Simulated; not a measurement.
CdI2 (P-3m1): refractive index against wavelength

The refractive index of CdI2 (P-3m1) along x below the direct gap (2.51 eV on the mesh) is read from one computed spectrum, n = √(Re ε). x, y and z are the Cartesian axes of the input cell.

Cell: a, b, c = 4.244, 4.244, 6.859 Å (primitive vectors), 3 atoms.

Method: PBEsol, independent particles, k-mesh 6×6×4 with interpolation inside its cells, Gaussian parameter 0.1 eV.

Launch of the response step: `dft run input.yaml --threads 4 --pin off --max-ram 8192MiB --backend cpu --events-out ev --progress --plain --runs-dir out`. The run took 85 s, on 4 threads of Intel(R) Xeon(R) Processor @ 2.50GHz (Skylake/Cascade Lake) (shared host).

| wavelength (nm) | photon energy E (eV) | n |
| --- | --- | --- |
| 3000 | 0.413 | 2.5126 |
| 2000 | 0.620 | 2.5218 |
| 1550 | 0.800 | ? |
| 1310 | 0.946 | 2.5448 |
| 1064 | 1.165 | 2.5667 |
| 850 | 1.459 | 2.6060 |
| 700 | 1.771 | 2.6643 |

In the single-oscillator model n² − 1 = E₀E_d/(E₀² − E²), so 1/(n² − 1) = E₀/E_d − E²/(E₀E_d) is linear in E².

Working, on the rows shown:

| x = E² (eV²) | y = 1/(n² − 1) |
| --- | --- |
| 0.170801 | 0.188212 |
| 0.384302 | 0.186585 |
| 0.895757 | 0.182615 |
| 1.35784 | 0.178957 |
| 2.12762 | 0.172675 |
| 3.13716 | 0.163975 |

Means: x̄ = 1.3456, ȳ = 0.17884. Σ(x − x̄)(y − ȳ) = -0.05161, Σ(x − x̄)² = 6.328. Slope = -0.05161 / 6.328 = -0.008155; intercept = ȳ − slope · x̄ = 0.18981. Turned back into n, the line misses the rows shown by at most 0.0017.

**Question.** What does the fit predict for the withheld row, and how well does it do?

**Answer.** At x = 0.63984 the line gives y = 0.18459, that is 2.5333. The run gave 2.5331, so the interpolation is off by 0.00015, 0.1 % of the range in the table.

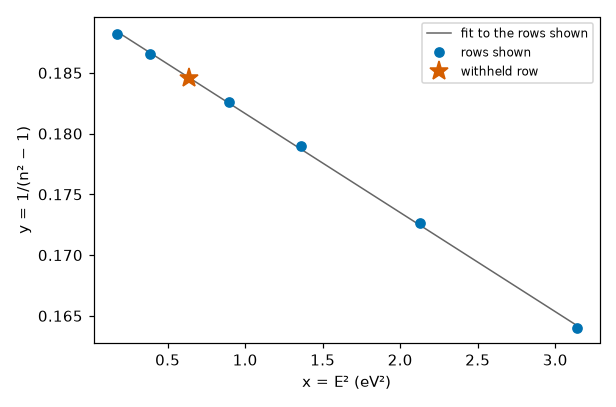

Refitted with all rows, the slope is -0.008157 and the intercept 0.18982. These give E₀ = √(intercept/−slope) = 4.82 eV and E_d = E₀/intercept = 25.4 eV; E₀ is 1.9 times the direct gap. The electronic limit at long wavelengths, without lattice vibrations, is n = √(1 + 1/intercept) = 2.504. The cell comes from an older database entry, whose edges can be off by a per cent or so. Excitons are left out and so are local fields; PBEsol gaps are as a rule too small. Spin-orbit coupling is left out.
